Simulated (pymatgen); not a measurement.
# Powder pattern of TbAgGe

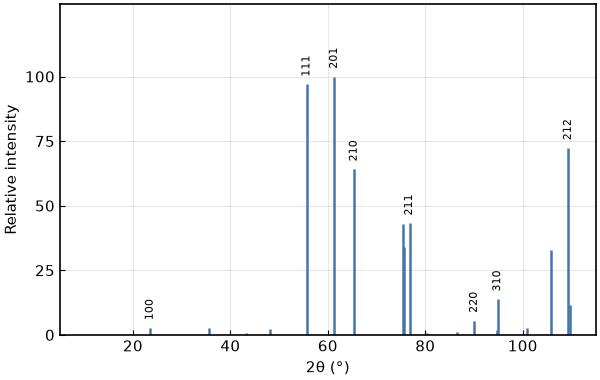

TbAgGe in the hexagonal space group P6̄2m; a = 7.122 Å and c = 4.122 Å. This is a computed pattern, not a measured one: kinematic neutron intensities for neutrons of 2.52 Å from 5° to 115°, with B factors of 0.8 to 1.2 Å², nuclear scattering alone. Lines under 0.5 % of the strongest are left out.

The strongest line is (201) at 2θ = 61.36°, which by Bragg's law belongs to a spacing of 2.469 Å. The next strongest, (111) at 55.75°, reaches 97 % of it. (201) gathers 12 equivalent planes, which helps it to its height in a powder. Eight lines reach a fifth of the strongest: (111), (201), (210), (002), (300), (211), (311) and (212).

The run (pymatgen, neutron powder pattern, TbAgGe) took 1.6 s on 1 thread of Arm Neoverse V1, shared host.
